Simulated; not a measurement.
```
Sm B
1.0
     3.37802    0.00000    0.00000
    -1.68901    2.92545    0.00000
     0.00000    0.00000    4.08383
Sm B
1 2
Direct
  0.00000 0.00000 0.00000
  0.66667 0.33333 0.50000
  0.33333 0.66667 0.50000
```

Space group P6/mmm; a structure from a database of computed crystals, not necessarily the ambient phase; computed pressure about −7 GPa in this cell; the SCF solution may not be the lowest one; no Hubbard U on the f states and no spin–orbit coupling; the program warned that an open shell was started evenly filled; spin-polarised.

Theory: Kohn-Sham DFT of a periodic cell, PBE, built-in PAW.

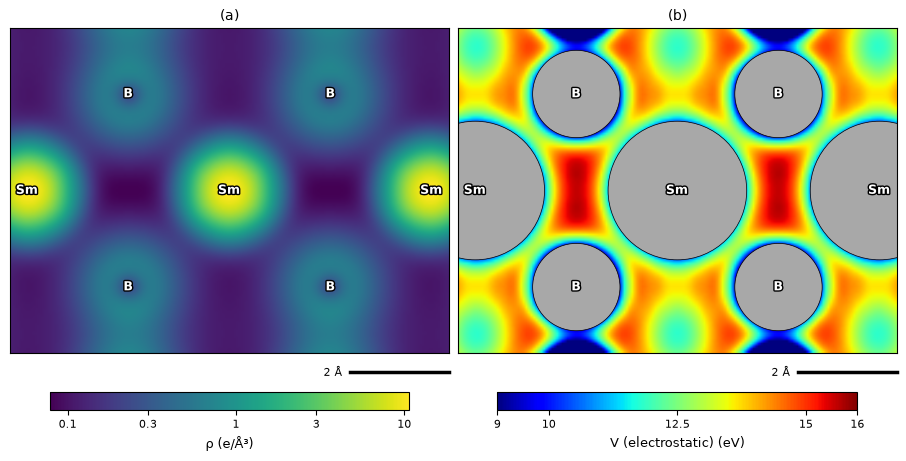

SmB2. (a) valence charge density (pseudo); (b) electrostatic potential energy of an electron on the (110) plane of the conventional cell. Grey discs cover the atomic cores in the potential map.

What does the map show?

Atoms in the plane: Sm and B. Sm–B (2.82 Å): ρ is about 0.21 e/Å³ halfway. Between the atoms the lowest density in this plane is 0.08 e/Å³. Outside the cores the potential energy rises away from the atoms and is highest about 1.6 Å from the nearest atoms; its zero is arbitrary.

How are the moments arranged in this solution?

Parallel moments, as they must be, since the calculation's own cell holds one magnetic site; site moments Sm: +5.4 μB in one cell of 3 atoms.

Cost: the PBE single point behind this (3 atoms in its input) took 17 s of wall time on 2 threads of Intel Xeon at 2.7 GHz, with a peak memory of 0.4 GiB. Command: `dft run input.yaml --threads 2 --pin off --max-ram 5120MiB --backend cpu --events-out ev --progress --plain --runs-dir out`. The host was shared, so the time is rough. The program was a development build.
